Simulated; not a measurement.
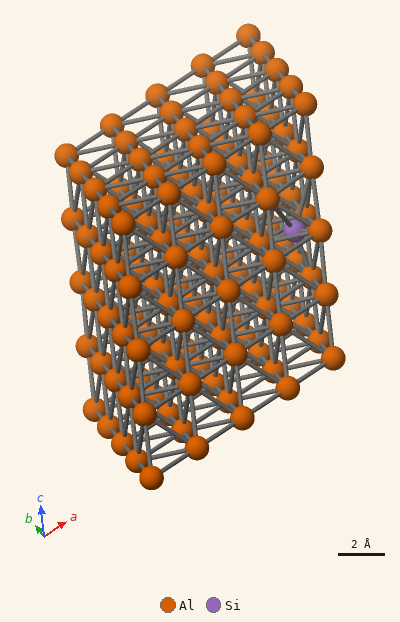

The starting structure (ball-and-stick view of the cell of the calculation, seen slightly off an axis). An atom can appear more than once, as a periodic image. Near neighbours in the periodic cell (some may lie outside the picture): Al has 12 Al at 2.80 to 2.93 Å; Al has 12 Al at 2.79 to 2.93 Å and 1 Si at 1.63 to 2.94 Å; Si has 7 Al at 1.63 to 2.94 Å.

## Run report: Al₆₄Si, geometry relaxation (part 1 of 3)

Al₆₄Si (defect cell, 65 atoms in the cell), computed with DFT PBE, scalar-relativistic, plane waves, PAW, spin-polarised.

The structure derives from an entry of the Crystallography Open Database.

### Input file
```yaml
crystal:
  lattice:
    - [0.0, 8.09922, 8.09922]
    - [8.09922, 0.0, 8.09922]
    - [8.09922, 8.09922, 0.0]
  atoms:
    - { symbol: Al, position: [0.0, 0.0, 0.0] }
    - { symbol: Al, position: [0.0, 0.0, 0.25] }
    - { symbol: Al, position: [0.0039047442, -0.003710558, 0.5010930084], spin: 0.5 }
    - { symbol: Al, position: [-0.0024781895, -0.002105865, 0.7528152814] }
    - { symbol: Al, position: [0.0, 0.25, 0.0] }
    - { symbol: Al, position: [-0.0021666979, 0.2463618024, 0.2544615825] }
    - { symbol: Al, position: [0.0026219838, 0.2480472472, 0.4949939003], spin: 0.5 }
    - { symbol: Al, position: [0.0, 0.25, 0.75] }
    - { symbol: Al, position: [0.0, 0.5, 0.0] }
    - { symbol: Al, position: [0.0, 0.5, 0.25] }
    - { symbol: Al, position: [0.0, 0.5, 0.5] }
    - { symbol: Al, position: [0.0, 0.5, 0.75] }
    - { symbol: Al, position: [0.0, 0.75, 0.0] }
    - { symbol: Al, position: [0.0, 0.75, 0.25] }
    - { symbol: Al, position: [0.0, 0.75, 0.5] }
    - { symbol: Al, position: [0.0, 0.75, 0.75] }
    - { symbol: Al, position: [0.25, 0.0, 0.0] }
    - { symbol: Al, position: [0.25, 0.0, 0.25] }
    - { symbol: Al, position: [0.25, 0.0, 0.5] }
    - { symbol: Al, position: [0.25, 0.0, 0.75] }
    - { symbol: Al, position: [0.25, 0.25, 0.0] }
    - { symbol: Al, position: [0.25, 0.25, 0.25] }
    - { symbol: Al, position: [0.25, 0.25, 0.5] }
    - { symbol: Al, position: [0.25, 0.25, 0.75] }
    - { symbol: Al, position: [0.25, 0.5, 0.0] }
    - { symbol: Al, position: [0.25, 0.5, 0.25] }
    - { symbol: Al, position: [0.25, 0.5, 0.5] }
    - { symbol: Al, position: [0.25, 0.5, 0.75] }
    - { symbol: Al, position: [0.25, 0.75, 0.0] }
    - { symbol: Al, position: [0.25, 0.75, 0.25] }
    - { symbol: Al, position: [0.25, 0.75, 0.5] }
    - { symbol: Al, position: [0.25, 0.75, 0.75] }
    - { symbol: Al, position: [0.5, 0.0, 0.0] }
    - { symbol: Al, position: [0.5, 0.0, 0.25] }
    - { symbol: Al, position: [0.5, 0.0, 0.5] }
    - { symbol: Al, position: [0.5, 0.0, 0.75] }
    - { symbol: Al, position: [0.5, 0.25, 0.0] }
    - { symbol: Al, position: [0.5, 0.25, 0.25] }
    - { symbol: Al, position: [0.5, 0.25, 0.5] }
    - { symbol: Al, position: [0.5, 0.25, 0.75] }
    - { symbol: Al, position: [0.5, 0.5, 0.0] }
    - { symbol: Al, position: [0.5, 0.5, 0.25] }
    - { symbol: Al, position: [0.5, 0.5, 0.5] }
    - { symbol: Al, position: [0.5, 0.5, 0.75] }
    - { symbol: Al, position: [0.5, 0.75, 0.0] }
    - { symbol: Al, position: [0.5, 0.75, 0.25] }
    - { symbol: Al, position: [0.5, 0.75, 0.5] }
    - { symbol: Al, position: [0.5, 0.75, 0.75] }
    - { symbol: Al, position: [0.75, 0.0, 0.0] }
    - { symbol: Al, position: [0.75, 0.0, 0.25] }
    - { symbol: Al, position: [0.75, 0.0, 0.5] }
    - { symbol: Al, position: [0.753876225, 7.06898e-05, 0.7426338739] }
    - { symbol: Al, position: [0.75, 0.25, 0.0] }
    - { symbol: Al, position: [0.75, 0.25, 0.25] }
    - { symbol: Al, position: [0.7518926807, 0.2483003993, 0.5015006941], spin: 0.5 }
    - { symbol: Al, position: [0.7471608373, 0.2531817286, 0.7504604196] }
    - { symbol: Al, position: [0.75, 0.5, 0.0] }
    - { symbol: Al, position: [0.75, 0.5, 0.25] }
    - { symbol: Al, position: [0.75, 0.5, 0.5] }
    - { symbol: Al, position: [0.75, 0.5, 0.75] }
    - { symbol: Al, position: [0.75, 0.75, 0.0] }
    - { symbol: Al, position: [0.75, 0.75, 0.25] }
    - { symbol: Al, position: [0.75, 0.75, 0.5] }
    - { symbol: Al, position: [0.75, 0.75, 0.75] }
    - { symbol: Si, position: [0.9185692202, 0.1665311767, 0.4945167389], spin: 0.5 }
magnetization:
  spin_polarized: true
basis:
  ecutwfc: 420
  fft_grid_basis: typed
kpoints:
  mp_grid: { grid: [1, 1, 1] }
hamiltonian:
  xc: pbe
  pseudopotentials: { kind: paw }
scf:
  occupations: { method: gaussian, width: 0.05 }
output:
  forces: true
  stress: false
  eigenvalues: false
  bader: false
  write_density: false
  volumetric_format: npy
  populations: true
relax:
  adjacent_minimum: "off"
  max_steps: 30
  f_tol: 0.05
```

Run on 4 threads of Arm Neoverse N1, 98 GiB of memory available, shared host.

Run as:
```bash
dft run input.yaml --threads 4 --pin off --max-ram 10240MiB --backend cpu --events-out ev --progress --plain --runs-dir out
```

### What the program printed
```
settings of this run that can trade accuracy for cost: output.eigenvalues: false. Do not mix this run's numbers with those of runs without the same settings; the input reference describes each key
Engine: dft, aarch64-unknown-linux-gnu
Pseudopotentials: kind: paw
Pseudopotential: Al, paw, valence charge 3, recommended cutoff 420 eV (normal), Al.paw
Pseudopotential: Si, paw, valence charge 4, recommended cutoff 420 eV (normal), Si.paw
Functional definition: PBE
  parameter kappa = 0.804
  parameter beta = 0.06672455060314922
  exchange = pbe_x(kappa = kappa, mu = beta*pi^2/3)
  correlation = pbe_c(beta = beta)
Crystal: 65 atoms, lattice volume = 1062.575 Å³
Basis set: ecut = 420 eV, 20827 PW (Γ), exchange–correlation on 160×160×160 points (8 copies of the dense FFT grid, shifted against one another)
Bands: 164, of which v1, the nominal top of the filled ones, is band 98 counted from 1 (97 counted from 0)
Symmetry: 1 space group operations
Space group: P1 (ITA 1), of the structure as read, at distance tolerance 1.0e-4 Å
Magnetic group: BNS 1.1 (UNI 1), of the structure as read, at distance tolerance 1.0e-4 Å
k-points: 1
Non-local potential: Al, projectors of the file, l = 0: 2, l = 1: 2, l = 2: 1
Non-local potential: Si, projectors of the file, l = 0: 2, l = 1: 2, l = 2: 2
PAW form: soft (Blöchl's): semilocal exchange-correlation on the pseudo side does not see the compensation charge
PAW one-centre angular grid: Al, 110 points (default); XC on 64 Gauss nodes
PAW one-centre angular grid: Si, 110 points (default); XC on 64 Gauss nodes
Initial density: superposition of atomic densities (chi_scale 0.1, normalization cell)
Starting moments: Σ|m| = 2 μB on 4 of 65 sites
Initial wavefunctions: pseudopotential atomic-orbital guess
Functional: x = pbe(κ = 0.804, μ = 0.2195149727645171), c = pbe(β = 0.06672455060314922)
SCF iter   1: F=—  HF=-35006.974615 eV  |F-HF|=—  |Δ(HF+E_count)|=         —  Δρ=1.90e-2 (↑1.61e-2 ↓1.90e-2)  dr2=4.32e1  dr2_m=7.36e-2  M=0.887 μB ∫|m|=0.942 μB  β_m=0.30  ethr=3.10e-3  ⟨swp⟩=6.0  Hψ=1715  notcnv=0  defer=64
preconditioner: auto → Resta (q_TF=auto, 2.058 Å⁻¹)  ε∞=6.8  [insulator: Δε(μ)=0.437 eV  Ē_g=6.625 eV  σ=0.050 eV  W_gap=0.52  n_scr=168 (ndim 8)  ℏωp=15.9 eV  f_vac=0.000  D(μ)=213.12/eV (n_scr^D=3838)  ε∞_Penn≈6.8]
spin=Collinear: Resta preconditioning applied to the charge; magnetization (m = ρ↑ − ρ↓) channel mixes plain (no charge-response kernel on spin).
SCF iter   2: F=—  HF=-35002.061481 eV  |F-HF|=—  |Δ(HF+E_count)|=    4.91e0  Δρ=1.17e-2 (↑1.07e-2 ↓1.17e-2)  dr2=7.44e0  dr2_m=4.15e-2  M=2.040 μB ∫|m|=2.046 μB  β_m=0.30  ethr=3.10e-3  ⟨swp⟩=2.5  Hψ=598  notcnv=0  defer=99
preconditioner: auto → Kerker (q_TF=auto, 2.058 Å⁻¹)  [metal: Δε(μ)=0.018 eV  Ē_g=6.572 eV  σ=0.050 eV  W_gap=0.20  n_scr=168 (ndim 8)  ℏωp=15.9 eV  f_vac=0.000  D(μ)=208.01/eV (n_scr^D=3766)]
spin=Collinear: Kerker preconditioning applied to the charge; magnetization (m = ρ↑ − ρ↓) channel mixes plain (no charge-response kernel on spin).
SCF iter   3: F=—  HF=-35000.768741 eV  |F-HF|=—  |Δ(HF+E_count)|=    1.29e0  Δρ=7.94e-3 (↑7.69e-3 ↓7.94e-3)  dr2=3.53e0  dr2_m=2.91e-2  M=2.842 μB ∫|m|=2.846 μB  β_m=0.30  ethr=3.10e-3  ⟨swp⟩=1.0  Hψ=378  notcnv=0  defer=107
SCF iter   4: F=—  HF=-34999.707232 eV  |F-HF|=—  |Δ(HF+E_count)|=    1.06e0  Δρ=2.96e-3 (↑2.96e-3 ↓2.50e-3)  dr2=4.38e-1  dr2_m=2.20e-2  M=3.161 μB ∫|m|=3.164 μB  β_m=0.30  ethr=1.80e-3  ⟨swp⟩=2.0  Hψ=429  notcnv=0  defer=108
SCF iter   5: F=—  HF=-34999.626111 eV  |F-HF|=—  |Δ(HF+E_count)|=   8.11e-2  Δρ=1.95e-3 (↑1.95e-3 ↓1.52e-3)  dr2=7.25e-2  dr2_m=2.10e-2  M=4.288 μB ∫|m|=4.290 μB  β_m=0.30  ethr=2.24e-4  ⟨swp⟩=1.5  Hψ=352  notcnv=0  defer=114
SCF iter   6: F=—  HF=-34999.632034 eV  |F-HF|=—  |Δ(HF+E_count)|=   5.92e-3  Δρ=1.54e-3 (↑1.54e-3 ↓1.42e-3)  dr2=1.41e-2  dr2_m=2.04e-2  M=5.122 μB ∫|m|=5.125 μB  β_m=0.30  ethr=3.70e-5  ⟨swp⟩=2.0  Hψ=228  notcnv=0  defer=114
SCF iter   7: F=—  HF=-34999.653696 eV  |F-HF|=—  |Δ(HF+E_count)|=   2.17e-2  Δρ=1.33e-3 (↑1.30e-3 ↓1.33e-3)  dr2=8.34e-4  dr2_m=1.67e-2  M=5.652 μB ∫|m|=5.657 μB  β_m=0.30  ethr=7.19e-6  ⟨swp⟩=2.0  Hψ=489  notcnv=0  defer=114
Mixer restart at iter 7: flushing history
spin-set hold released at iteration 7 (site moments contracting): the magnetisation degrees of freedom join the quasi-Newton model from the next iteration; the mixer history was flushed
SCF iter   8: F=—  HF=-34999.672708 eV  |F-HF|=—  |Δ(HF+E_count)|=   1.90e-2  Δρ=1.09e-3 (↑1.06e-3 ↓1.09e-3)  dr2=8.30e-4  dr2_m=1.12e-2  M=5.882 μB ∫|m|=5.891 μB  β_m=0.50  ethr=4.25e-7  ⟨swp⟩=2.0  Hψ=416  notcnv=0  defer=114
SCF iter   9: F=—  HF=-34999.702645 eV  |F-HF|=—  |Δ(HF+E_count)|=   2.99e-2  Δρ=2.72e-4 (↑1.47e-4 ↓2.72e-4)  dr2=1.84e-3  dr2_m=3.63e-4  M=5.999 μB ∫|m|=6.079 μB  β_m=0.82  ethr=4.23e-7  ⟨swp⟩=3.0  Hψ=447  notcnv=0  defer=114
SCF iter  10: F=—  HF=-34999.703260 eV  |F-HF|=—  |Δ(HF+E_count)|=   6.15e-4  Δρ=1.47e-4 (↑8.62e-5 ↓1.47e-4)  dr2=2.65e-4  dr2_m=1.09e-4  M=5.999 μB ∫|m|=6.090 μB  β_m=0.91  ethr=4.23e-7  ⟨swp⟩=2.5  Hψ=450  notcnv=0  defer=114
SCF iter  11: F=—  HF=-34999.703484 eV  |F-HF|=—  |Δ(HF+E_count)|=   2.23e-4  Δρ=8.33e-5 (↑6.00e-5 ↓8.33e-5)  dr2=6.16e-5  dr2_m=4.49e-5  M=5.998 μB ∫|m|=6.088 μB  β_m=0.96  ethr=1.35e-7  ⟨swp⟩=2.0  Hψ=466  notcnv=0  defer=114
SCF iter  12: F=—  HF=-34999.703610 eV  |F-HF|=—  |Δ(HF+E_count)|=   1.26e-4  Δρ=4.18e-5 (↑3.29e-5 ↓4.18e-5)  dr2=3.30e-5  dr2_m=1.20e-5  M=5.998 μB ∫|m|=6.092 μB  β_m=0.98  ethr=3.14e-8  ⟨swp⟩=3.5  Hψ=766  notcnv=0
SCF iter  13: F=—  HF=-34999.703644 eV  |F-HF|=—  |Δ(HF+E_count)|=   3.41e-5  Δρ=1.17e-5 (↑4.64e-6 ↓1.17e-5)  dr2=4.18e-6  dr2_m=5.04e-7  M=5.999 μB ∫|m|=6.094 μB  β_m=0.99  ethr=1.69e-8  ⟨swp⟩=3.0  Hψ=728  notcnv=0
SCF iter  14: F=-34999.703646 eV  HF=-34999.703646 eV  |F-HF|=1.04e-7  |Δ(HF+E_count)|=   2.34e-6  Δρ=5.76e-6 (↑1.64e-6 ↓5.76e-6)  dr2=7.21e-7  dr2_m=1.09e-7  M=5.998 μB ∫|m|=6.094 μB  ethr=2.13e-9  ⟨swp⟩=2.5  Hψ=585  notcnv=0
SCF 1 converged in 14 iterations: F = -34999.703646 eV  dr2 = 7.21e-7
  greatest PAW one-centre occupation: 0.844 electrons in one spin orbital (limit 2), on the Si atom at site 64 (counted from 0), in its partial waves of l = 0
relax step   1: F+E_penalty+E_count = -34999.70364619 eV  Δ(F+E_penalty+E_count) = +0.000e0 eV  max|allowed force component| = 2.117e1 eV/Å  Δτ_max = 0.0000 Å  (14 SCF iters, dr2 threshold 6.25e-5 eV, accepted)
Initial density: handed on by an earlier stage of this run
Starting moments: Σ|m| = 2 μB on 4 of 65 sites; this step starts from the density that it was given
Initial wavefunctions: those handed on with the density
iter 1 solved again at ethr=9.06e-4 eV; its pass at ethr=3.10e-3 eV (dr2=1.78e0 eV) is discarded
SCF iter   1: F=—  HF=-35010.745875 eV  |F-HF|=—  |Δ(HF+E_count)|=         —  Δρ=4.21e-3 (↑3.24e-3 ↓4.21e-3)  dr2=1.78e0  dr2_m=7.01e-3  M=5.997 μB ∫|m|=6.102 μB  β_m=0.30  ethr=9.06e-4  ⟨swp⟩=1.0  Hψ=1343  notcnv=0  defer=51
preconditioner: auto → Kerker (q_TF=auto, 2.058 Å⁻¹)  [metal: Δε(μ)=0.007 eV  Ē_g=6.522 eV  σ=0.050 eV  W_gap=0.08  n_scr=168 (ndim 8)  ℏωp=15.9 eV  f_vac=0.000  D(μ)=159.09/eV (n_scr^D=2636)]
spin=Collinear: Kerker preconditioning applied to the charge; magnetization (m = ρ↑ − ρ↓) channel mixes plain (no charge-response kernel on spin).
SCF iter   2: F=—  HF=-35010.555895 eV  |F-HF|=—  |Δ(HF+E_count)|=   1.90e-1  Δρ=2.96e-3 (↑2.24e-3 ↓2.96e-3)  dr2=6.99e-1  dr2_m=3.84e-3  M=5.998 μB ∫|m|=6.100 μB  β_m=0.59  ethr=9.06e-4  ⟨swp⟩=2.0  Hψ=218  notcnv=0  defer=51
SCF iter   3: F=—  HF=-35010.424970 eV  |F-HF|=—  |Δ(HF+E_count)|=   1.31e-1  Δρ=6.21e-4 (↑4.43e-4 ↓6.21e-4)  dr2=1.22e-2  dr2_m=4.06e-4  M=5.999 μB ∫|m|=6.091 μB  β_m=0.76  ethr=3.57e-4  ⟨swp⟩=2.0  Hψ=422  notcnv=0  defer=81
SCF iter   4: F=—  HF=-35010.423645 eV  |F-HF|=—  |Δ(HF+E_count)|=   1.33e-3  Δρ=1.93e-4 (↑9.29e-5 ↓1.93e-4)  dr2=1.39e-3  dr2_m=7.77e-5  M=5.999 μB ∫|m|=6.088 μB  β_m=0.84  ethr=6.21e-6  ⟨swp⟩=2.5  Hψ=577  notcnv=0  defer=110
SCF iter   5: F=—  HF=-35010.423742 eV  |F-HF|=—  |Δ(HF+E_count)|=   9.66e-5  Δρ=8.60e-5 (↑2.31e-5 ↓8.60e-5)  dr2=1.59e-4  dr2_m=2.10e-5  M=5.999 μB ∫|m|=6.088 μB  β_m=0.92  ethr=7.09e-7  ⟨swp⟩=2.0  Hψ=392  notcnv=0  defer=110
iter 6 did not close the SCF: its close was put off for a magnetic moment that had not settled (scf_convergence_deferred on its scf_iter line)
SCF iter   6: F=-35010.423819 eV  HF=-35010.423833 eV  |F-HF|=1.32e-5  |Δ(HF+E_count)|=   9.11e-5  Δρ=4.72e-5 (↑9.94e-6 ↓4.72e-5)  dr2=5.31e-5  dr2_m=6.31e-6  M=5.999 μB ∫|m|=6.089 μB  β_m=0.96  ethr=5.10e-8  ⟨swp⟩=2.0  Hψ=754  notcnv=0
iter 7 did not close the SCF: its close was put off for a magnetic moment that had not settled (scf_convergence_deferred on its scf_iter line)
SCF iter   7: F=-35010.423862 eV  HF=-35010.423869 eV  |F-HF|=6.26e-6  |Δ(HF+E_count)|=   3.61e-5  Δρ=1.86e-5 (↑4.13e-6 ↓1.86e-5)  dr2=1.23e-5  dr2_m=9.21e-7  M=5.999 μB ∫|m|=6.089 μB  β_m=0.98  ethr=2.71e-8  ⟨swp⟩=1.0  Hψ=753  notcnv=0
SCF iter   8: F=-35010.423872 eV  HF=-35010.423874 eV  |F-HF|=1.97e-6  |Δ(HF+E_count)|=   4.97e-6  Δρ=7.47e-6 (↑2.40e-6 ↓7.47e-6)  dr2=2.96e-6  dr2_m=1.42e-7  M=5.999 μB ∫|m|=6.090 μB  ethr=6.29e-9  ⟨swp⟩=1.0  Hψ=753  notcnv=0
SCF 2 converged in 8 iterations: F = -35010.423872 eV  dr2 = 2.96e-6
  greatest PAW one-centre occupation: 0.790 electrons in one spin orbital (limit 2), on the Si atom at site 64 (counted from 0), in its partial waves of l = 0
relax step   2: F+E_penalty+E_count = -35010.42387173 eV  Δ(F+E_penalty+E_count) = -1.072e1 eV  max|allowed force component| = 1.089e1 eV/Å  Δτ_max = 0.1969 Å  (8 SCF iters, dr2 threshold 1.00e-4 eV, accepted)
[... from here on the SCF iterations and repeated set-up lines of each step are left out, up to the last step ...]
SCF 3 converged in 8 iterations: F = -35015.561799 eV  dr2 = 9.45e-7
relax step   3: F+E_penalty+E_count = -35015.56179859 eV  Δ(F+E_penalty+E_count) = -5.138e0 eV  max|allowed force component| = 4.501e0 eV/Å  Δτ_max = 0.1949 Å  (8 SCF iters, dr2 threshold 1.00e-4 eV, accepted)
SCF 4 converged in 8 iterations: F = -35017.832615 eV  dr2 = 6.02e-7
relax step   4: F+E_penalty+E_count = -35017.83261539 eV  Δ(F+E_penalty+E_count) = -2.271e0 eV  max|allowed force component| = 9.944e-1 eV/Å  Δτ_max = 0.1959 Å  (8 SCF iters, dr2 threshold 1.00e-4 eV, accepted)
SCF 5 converged in 8 iterations: F = -35018.398749 eV  dr2 = 7.32e-7
relax step   5: F+E_penalty+E_count = -35018.39874873 eV  Δ(F+E_penalty+E_count) = -5.661e-1 eV  max|allowed force component| = 4.059e-1 eV/Å  Δτ_max = 0.2000 Å  (8 SCF iters, dr2 threshold 6.18e-5 eV, accepted)
SCF 6 converged in 13 iterations: F = -35018.646691 eV  dr2 = 1.31e-7
relax step   6: F+E_penalty+E_count = -35018.64669086 eV  Δ(F+E_penalty+E_count) = -2.479e-1 eV  max|allowed force component| = 2.820e-1 eV/Å  Δτ_max = 0.1950 Å  (13 SCF iters, dr2 threshold 1.03e-5 eV, accepted)
SCF 7 converged in 13 iterations: F = -35018.870197 eV  dr2 = 1.47e-7
relax step   7: F+E_penalty+E_count = -35018.87019651 eV  Δ(F+E_penalty+E_count) = -2.235e-1 eV  max|allowed force component| = 4.945e-1 eV/Å  Δτ_max = 0.1417 Å  (13 SCF iters, dr2 threshold 1.32e-5 eV, accepted)
SCF 8 converged in 14 iterations: F = -35018.970814 eV  dr2 = 2.23e-6
relax step   8: F+E_penalty+E_count = -35018.97081416 eV  Δ(F+E_penalty+E_count) = -1.006e-1 eV  max|allowed force component| = 8.568e-1 eV/Å  Δτ_max = 0.1954 Å  (14 SCF iters, dr2 threshold 1.00e-4 eV, accepted)
SCF 9 converged in 7 iterations: F = -35019.300186 eV  dr2 = 3.81e-6
relax step   9: F+E_penalty+E_count = -35019.30018560 eV  Δ(F+E_penalty+E_count) = -3.294e-1 eV  max|allowed force component| = 2.915e-1 eV/Å  Δτ_max = 0.1151 Å  (7 SCF iters, dr2 threshold 1.00e-4 eV, accepted)
SCF 10 converged in 9 iterations: F = -35019.500909 eV  dr2 = 6.59e-8
relax step  10: F+E_penalty+E_count = -35019.50090900 eV  Δ(F+E_penalty+E_count) = -2.007e-1 eV  max|allowed force component| = 2.455e-1 eV/Å  Δτ_max = 0.2000 Å  (9 SCF iters, dr2 threshold 9.84e-6 eV, accepted)
SCF 11 converged in 9 iterations: F = -35019.580532 eV  dr2 = 3.47e-8
relax step  11: F+E_penalty+E_count = -35019.58053188 eV  Δ(F+E_penalty+E_count) = -7.962e-2 eV  max|allowed force component| = 8.652e-2 eV/Å  Δτ_max = 0.1685 Å  (9 SCF iters, dr2 threshold 6.98e-6 eV, accepted)
SCF 12 converged in 10 iterations: F = -35019.599259 eV  dr2 = 5.39e-10
relax step  12: F+E_penalty+E_count = -35019.59925858 eV  Δ(F+E_penalty+E_count) = -1.873e-2 eV  max|allowed force component| = 5.705e-2 eV/Å  Δτ_max = 0.0339 Å  (10 SCF iters, accepted)
SCF 13 converged in 9 iterations: F = -35019.613365 eV  dr2 = 4.10e-9
relax step  13: F+E_penalty+E_count = -35019.61336475 eV  Δ(F+E_penalty+E_count) = -1.411e-2 eV  max|allowed force component| = 4.057e-2 eV/Å  Δτ_max = 0.0540 Å  (9 SCF iters, accepted)
SCF 14 converged in 10 iterations: F = -35019.620778 eV  dr2 = 1.80e-9
relax step  14: F+E_penalty+E_count = -35019.62077846 eV  Δ(F+E_penalty+E_count) = -7.414e-3 eV  max|allowed force component| = 5.205e-2 eV/Å  Δτ_max = 0.0656 Å  (10 SCF iters, accepted)
SCF 15 converged in 9 iterations: F = -35019.615836 eV  dr2 = 2.22e-8
relax step  15: F+E_penalty+E_count = -35019.61583597 eV  Δ(F+E_penalty+E_count) = +4.942e-3 eV  max|allowed force component| = 8.850e-2 eV/Å  Δτ_max = 0.0605 Å  (9 SCF iters, rejected (line search))
```

Cost: the run behind this (65 atoms in its input) needed 4.6 min (wall time) on 4 threads of Arm Neoverse N1. The machine was shared with other jobs. The program was a development build.
